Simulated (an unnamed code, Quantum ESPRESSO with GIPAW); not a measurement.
# CaSO4·2H2O: from the crystal structure to its NMR spectrum

What would the 43Ca NMR spectrum of CaSO4·2H2O look like, and which site gives which line?

Solid-state NMR of this phase has given these values. 43Ca quadrupolar coupling 1.28 MHz, 43Ca asymmetry η_Q 0.6, 43Ca isotropic shift -19.1 ppm and 43Ca span 43 ppm, in “Calcium-43 chemical shift and electric field gradient tensor interplay: a sensitive probe of structure, polymorphism, and hydration” (2014; doi:10.1039/c4cp01180e). Shifts are on the scales named with the reference lines below. Signs of C_Q are not measured.

Calculated with Quantum ESPRESSO with GIPAW 8.0dev (patched build); DFT, PBEsol, plane-wave PAW (pslibrary 1.0.0 recipes), scalar-relativistic, GIPAW; a patched development version of the program.

Most raw output is cut from this account.

## Step 1: Set-up

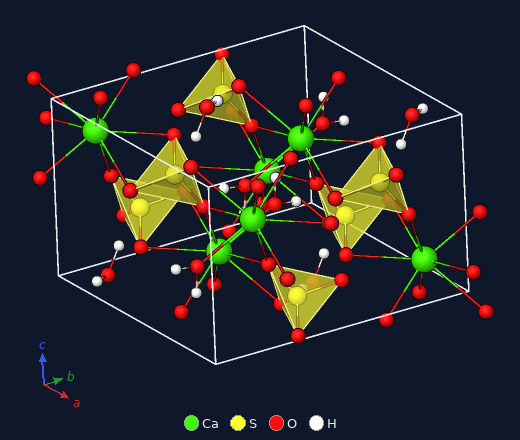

Start, viewed slightly off an axis; calcium green, sulfur yellow, oxygen red, hydrogen white. This picture shows the conventional cell, with its axes. Some periodic images of atoms are drawn too.

The cell is an entry of the Crystallography Open Database.

This structure had its atoms relaxed beforehand (DFT, PBEsol, plane-wave PAW (pslibrary 1.0.0 recipes), Quantum ESPRESSO with GIPAW), starting from the database entry, since shieldings follow bond lengths closely.

## Step 2: Ground state

The shielding is a linear response of the occupied states, which this run provides. It is converged far beyond what an energy needs, since the response uses the wavefunctions themselves. No empty states are asked for: the response is solved without them. The mesh has a spacing of 0.41 Å⁻¹ at most. The PAW files were made with ld1.x from the pslibrary 1.0.0 recipes, with GIPAW reconstruction switched on.

Contents of run_scf.py:

```python
from ase import Atoms
from ase.calculators.espresso import Espresso, EspressoProfile

atoms = Atoms(
    ['Ca', 'Ca', 'S', 'S', 'O', 'O', 'O', 'O', 'O', 'O', 'O', 'O', 'O', 'O', 'O', 'O', 'H', 'H', 'H', 'H', 'H', 'H', 'H', 'H'],
    cell=[
        [3.14344500, -7.60655000, 0.00000000],
        [3.14344500, 7.60655000, 0.00000000],
        [-2.31799824, 0.00000000, 5.18539061],
    ],
    scaled_positions=[
        [0.16836408, 0.83163592, 0.75000000],
        [0.83163592, 0.16836408, 0.25000000],
        [0.67076813, 0.32923187, 0.75000000],
        [0.32923187, 0.67076813, 0.25000000],
        [0.27638117, 0.13924602, 0.07991734],
        [0.86075398, 0.72361883, 0.42008266],
        [0.72361883, 0.86075398, 0.92008266],
        [0.13924602, 0.27638117, 0.57991734],
        [0.63900193, 0.18632171, 0.90824598],
        [0.81367829, 0.36099807, 0.59175402],
        [0.36099807, 0.81367829, 0.09175402],
        [0.18632171, 0.63900193, 0.40824598],
        [0.41323228, 0.18332948, 0.58228009],
        [0.81667052, 0.58676772, 0.91771991],
        [0.58676772, 0.81667052, 0.41771991],
        [0.18332948, 0.41323228, 0.08228009],
        [0.24734907, 0.23715422, 0.08758938],
        [0.76284578, 0.75265093, 0.41241062],
        [0.75265093, 0.76284578, 0.91241062],
        [0.23715422, 0.24734907, 0.58758938],
        [0.34246574, 0.16577914, 0.26072762],
        [0.83422086, 0.65753426, 0.23927238],
        [0.65753426, 0.83422086, 0.73927238],
        [0.16577914, 0.34246574, 0.76072762],
    ],
    pbc=True,
)
atoms.calc = Espresso(
    profile=EspressoProfile(command='mpirun -np 4 pw.x -nk 4', pseudo_dir='./'),
    pseudopotentials={
        'Ca': 'Ca.pbesol-spn-kjpaw_psl.1.0.0-gipaw.UPF',
        'S': 'S.pbesol-n-kjpaw_psl.1.0.0-gipaw.UPF',
        'O': 'O.pbesol-n-kjpaw_psl.1.0.0-gipaw.UPF',
        'H': 'H.pbesol-kjpaw_psl.1.0.0-gipaw.UPF',
    },
    input_data={
        'control': {'calculation': 'scf', 'prefix': 'x', 'outdir': './tmp/'},
        'system': {'ecutwfc': 55, 'ecutrho': 330, 'nbnd': 56},
        'electrons': {'conv_thr': 1.0e-10, 'mixing_beta': 0.7, 'electron_maxstep': 100},
    },
    kpts=(3, 3, 3),
    koffset=(0, 0, 0),
)
print('energy', atoms.get_potential_energy(), 'eV')
```

ASE writes espresso.pwi from it and starts pw.x, whose log goes to espresso.pwo.

Command:

```
$ python run_scf.py
```

It converged in 36 cycles to an estimated accuracy of 9e-12 Ry, on 10 irreducible k-points.

## Step 3: GIPAW: job nmr

The job finds the current that a weak uniform field induces (applied as a long wave, q_gipaw) and the field that this current makes at each nucleus. On atoms with p or d valence electrons much of the paramagnetic part arises close to the nucleus, where the PAW partial waves rebuild the true states. pawproj makes the reconstruction use the PAW data sets' own projectors.

Contents of nmr.in:

```
&inputgipaw
  job = 'nmr'
  prefix = 'x'
  tmp_dir = './tmp/'
  restart_mode = 'from_scratch'
  verbosity = 'low'
  q_gipaw = 0.01
  spline_ps = .true.
  conv_threshold = 1.0d-11
  use_nmr_macroscopic_shape = .false.
  pawproj(1) = .true.
  pawproj(2) = .true.
  pawproj(3) = .true.
  pawproj(4) = .true.
/
```

Command:

```
$ mpirun -np 4 gipaw.x -in nmr.in > nmr.out
```

The f-sum rule is met to 0.0051 of 110.5 (0.005 %). Converged shieldings require that this miss be small, but a small miss does not prove them.

From the symmetric part of each tensor, with principal values σ11 ≤ σ22 ≤ σ33: σ_iso is their mean, the span is σ33 − σ11 and the skew 3(σ_iso − σ22)/span. (gipaw.x prints an anisotropy in another convention.)

```
site  atom no.  atoms in cell  σ_iso (ppm)  span (ppm)   skew
  Ca         1              2         1134          59  -0.36
   S         3              2        104.3        10.2  -0.89
O(1)         5              4        245.6        35.4   0.06
O(2)         9              4         56.2       117.1   0.74
O(3)        13              4         60.5       112.4   0.83
H(1)        17              4        17.22       26.02   0.90
H(2)        21              4        16.00       27.57   0.86
```

The macroscopic shape term is switched off. For a spherical sample the valence susceptibility of this run would add about 8 ppm to every site, a rough estimate, since the susceptibility converges slowly and lacks part of the PAW terms. Differences within the crystal don't depend on it, but shieldings of different compounds can't be compared to better than a few ppm without it.

In this run the largest span is that of O(2) (site symmetry 1), with principal values 12.1, 27.2 and 129.2 ppm. On O(2) the most shielded direction lies 5° off its short bond to S: a field along the bond can't mix the bonding orbital with those across it, so the paramagnetic term is smallest there. On O(3) the most shielded direction lies along its short bond to S: a field along the bond can't mix the bonding orbital with those across it, so the paramagnetic term is smallest there.

How the isotropic values are made up (ppm). The core part is that of the free atom's core; bare is the current of the smooth valence states; the last two are what the PAW spheres add to the diamagnetic and the paramagnetic current:

```
site    core   bare  reconstruction, dia  reconstruction, para
  Ca  1264.0  108.7                 -3.5                -235.4
   S   978.8  -59.5                 -4.4                -810.7
O(1)   270.5   69.5                 18.3                -112.6
O(2)   270.5   14.8                 17.6                -246.6
O(3)   270.5   15.9                 17.4                -243.4
H(1)     0.0   16.3                  1.0                   0.0
H(2)     0.0   15.0                  0.9                   0.0
```

## Step 4: Electric field gradients

43Ca, 2H, 17O and 33S have a quadrupole moment, which couples to the field gradient and broadens the lines. The gradient is a property of the ground-state density and needs no response; it is taken from a second code that counts the whole PAW charge. C_Q = eQV_zz/h, with Q = -0.0408 barn for 43Ca, 0.00285783 barn for 2H, -0.02558 barn for 17O, -0.0694 barn for 33S.

This step: DFT, PBEsol, plane-wave PAW, default files (PAW set soft_2), scalar-relativistic, field gradients (unnamed code), on the same atoms.

Contents of input.yaml:

```yaml
crystal:
  lattice:
    - [3.143445, -7.60655, 0.0]
    - [3.143445, 7.60655, 0.0]
    - [-2.3179982381, 0.0, 5.1853906105]
  atoms:
    - { symbol: Ca, position: [0.1683640792, 0.8316359208, 0.75] }
    - { symbol: Ca, position: [0.8316359208, 0.1683640792, 0.25] }
    - { symbol: S, position: [0.6707681258, 0.3292318742, 0.75] }
    - { symbol: S, position: [0.3292318742, 0.6707681258, 0.25] }
    - { symbol: O, position: [0.2763811729, 0.1392460236, 0.0799173391] }
    - { symbol: O, position: [0.8607539764, 0.7236188271, 0.4200826609] }
    - { symbol: O, position: [0.7236188271, 0.8607539764, 0.9200826609] }
    - { symbol: O, position: [0.1392460236, 0.2763811729, 0.5799173391] }
    - { symbol: O, position: [0.639001926, 0.1863217111, 0.9082459755] }
    - { symbol: O, position: [0.8136782889, 0.360998074, 0.5917540245] }
    - { symbol: O, position: [0.360998074, 0.8136782889, 0.0917540245] }
    - { symbol: O, position: [0.1863217111, 0.639001926, 0.4082459755] }
    - { symbol: O, position: [0.4132322826, 0.1833294825, 0.5822800929] }
    - { symbol: O, position: [0.8166705175, 0.5867677174, 0.9177199071] }
    - { symbol: O, position: [0.5867677174, 0.8166705175, 0.4177199071] }
    - { symbol: O, position: [0.1833294825, 0.4132322826, 0.0822800929] }
    - { symbol: H, position: [0.2473490728, 0.2371542227, 0.0875893825] }
    - { symbol: H, position: [0.7628457773, 0.7526509272, 0.4124106175] }
    - { symbol: H, position: [0.7526509272, 0.7628457773, 0.9124106175] }
    - { symbol: H, position: [0.2371542227, 0.2473490728, 0.5875893825] }
    - { symbol: H, position: [0.3424657442, 0.165779138, 0.2607276217] }
    - { symbol: H, position: [0.834220862, 0.6575342558, 0.2392723783] }
    - { symbol: H, position: [0.6575342558, 0.834220862, 0.7392723783] }
    - { symbol: H, position: [0.165779138, 0.3424657442, 0.7607276217] }
kpoints:
  mp_grid: { grid: [3, 3, 4] }
scf:
  occupations: { method: fixed }
hamiltonian:
  xc: pbesol
  pseudopotentials: { kind: paw, frozen_core: stored }
output:
  forces: false
  stress: false
  efg:
    quadrupole_moments_barn: { Ca: -0.0408, S: -0.0694, O: -0.02558, H: 0.00285783 }
```

Command:

```
$ dft run input.yaml --threads 4 --pin off --max-ram 16384MiB --backend cpu --events-out ev --progress --plain --runs-dir out
```

Elapsed: 6.1 s, on 4 threads; peak memory 0.81 GiB; 18 s of CPU time.

Among nuclei of half-integer spin the second-order effect is largest for 17O on O(1) (spin 5/2, C_Q 9.03 MHz): at 9.4 T it moves the centre of gravity of the MAS line by -195 ppm from δ_iso, and by a quarter of that at twice the field, by δ_Q = −(3/40)(C_Q/ν0)²(1 + η²/3)[I(I+1) − 3/4]/[I²(2I−1)²] × 10⁶ ppm with ν0 = 54.3 MHz.

## Step 5: From shieldings to shifts

Spectra are read against a reference compound, and shifts rise as shieldings fall. A slope other than one corrects for the functional's tendency to overstate or understate differences of shielding. For ¹H and ⁷Li, with little paramagnetic shielding, slope and scatter come mostly from geometry, vibration and the shape term.

To turn shieldings into shifts, lines fitted to measured solids are used. 1H: δ = (29.71 − σ) / 1.204, zero at TMS, fitted to 11 measured values, from Ca(BH4)2, Ca(OH)2, CsH2PO4, LiBH4, LiH, MgH2, NaH, NaOH and NH4H2PO4, with a scatter of 0.61 ppm r.m.s., with σ taken with the shape term of a sphere (7.7 ppm here); 43Ca: δ = (1115 − σ) / 1.210, zero at aqueous Ca2+, fitted to 4 measured values, from CaCl2, CaCrO4, Ca(OH)2 and CaO, with a scatter of 6.7 ppm r.m.s. (this compound left out), with σ taken with the shape term of a sphere (7.7 ppm here). Kinds of site that fitted badly were split off after the misses were seen, so the scatter is that of the points kept.

Covalently bonded atoms count as neighbours within 1.18 times the sum of their radii. Otherwise a cation's neighbours lie within 1.2 times its shortest bond (1.3 for large cations, each anion's radius taken off where they differ), and an anion's are the cations that count it.

```
site  atom no.  atoms in cell                       surroundings     bonds (Å)  δ_iso (ppm)  C_Q (MHz)   η_Q
  Ca         1              2                               CaO8  2.35 to 2.56          -22       1.46  0.91
   S         3              2                                SO4  1.49 to 1.50            -      -0.49  0.75
O(1)         5              4                water; 3 neighbours  0.99 to 2.35            -       9.03  0.73
O(2)         9              4    non-bridging on S; 3 neighbours  1.49 to 2.53            -      -8.40  0.10
O(3)        13              4                  non-bridging on S  1.50 to 2.56            -      -8.37  0.06
H(1)        17              4  bound to O, H bond to O at 1.86 Å         0.987         3.94      0.243  0.14
H(2)        21              4  bound to O, H bond to O at 1.78 Å         0.993         4.96      0.226  0.15
```

By surroundings the O shieldings are non-bridging on S: 56.2 to 60.5; water: 245.6 ppm. The 2 H sites spread over 1.22 ppm in shielding, from H(2) (least shielded) to H(1).

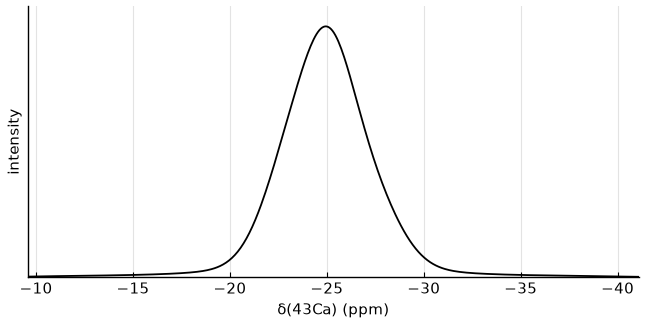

Simulated spectrum: 43Ca fast MAS, 16.4 T (47.1 MHz), central transition to second order, lines broadened by 3 ppm; rigid lattice, with dipolar and J couplings and satellite transitions left out. Most prominent maxima (ppm: height): -24.9: 1.00.

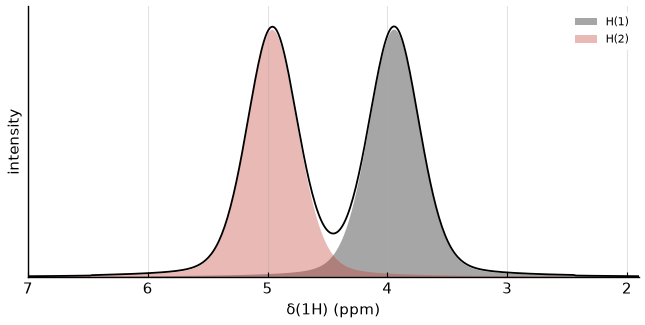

Simulated spectrum: 1H MAS at 40 kHz, 18.8 T (800.5 MHz), lines broadened by 0.5 ppm; rigid lattice, with dipolar and J couplings left out. Lines over 1.5 % of the strongest (ppm: area): 4.96: 1.00, 3.94: 1.00.

At this broadening the 2 isotropic lines are resolved; in a real sample the residual dipolar coupling among these abundant spins may hide that.

## Step 6: Against experiment

```
                       quantity  site  measured  calculated  difference
43Ca quadrupolar coupling (MHz)    Ca      1.28        1.46       +0.18
          43Ca asymmetry η_Q ()    Ca       0.6        0.91       +0.31
     43Ca isotropic shift (ppm)    Ca     -19.1       -21.8        -2.7
                43Ca span (ppm)    Ca        43        48.9        +5.9
```

## Step 7: Summary of results

```yaml
43ca_shift: -22 ppm
43ca_size_of_c_q: 1.46 MHz
1h_shift: 4.96, 3.94 ppm
2h_size_of_c_q: 0.226, 0.243 MHz
17o_shielding_without_shape_term: 56.2, 60.5, 245.6 ppm
17o_size_of_c_q: 8.40, 8.37, 9.03 MHz
33s_shielding_without_shape_term: 104.3 ppm
33s_size_of_c_q: 0.49 MHz
```

**Reading.** 43Ca has one site (CaO8), with isotropic shift -22 ppm and C_Q 1.46 MHz. 1H has 2 sites, in the ratio 1:1: H(2) (bound to O, H bond to O at 1.78 Å) at a shift of 4.96 and H(1) (bound to O, H bond to O at 1.86 Å) at a shift of 3.94 ppm. Verdict on the shifts: 43Ca good, missed by 2.8 ppm at most, within the scatter of its line. The couplings are off by up to 13.9 %. The cause was not traced; the calculation is for static atoms, and field gradients are sensitive to small errors of the structure. No sound run at another cutoff or mesh is at hand, so convergence rests on the f-sum rule and on experience with these files. Semilocal functionals place the empty 3d states of Ca too low, which is known to deshield neighbouring O too much. Hydrogen's values are less sure: spans of ¹H carry errors of some ppm on PAW files, the bulk susceptibility matters on its narrow scale, and it is treated as a fixed classical nucleus at 0 K. In PBE checks against another PAW code, field gradients made this way came out (cores as stored) 4 to 9 % larger on O (three silicas and corundum) and 6 % smaller on Al (corundum alone). Groups such as H2O often reorient fast at room temperature, which averages anisotropies and couplings that this rigid-lattice calculation keeps whole. This build of gipaw.x prints that it is not audited and that its numbers are no references by themselves. It also reports spline_ps as false although the input sets it; why was not traced. The field gradients use PAW files made for PBE.

[Logs are printed without paths, hosts, clocks, repeated set-up lines and the standing remarks that a program may print on its own settings, such as how far it seeks lower states.]

[Hosts, paths, dates, database ids (printed as entryN), source tags and the programs' standing remarks are cut or masked in the printed files.]

[Where no reference line passes its bar on scatter, no shift is given, so a measured shift of this compound may stand uncompared.]
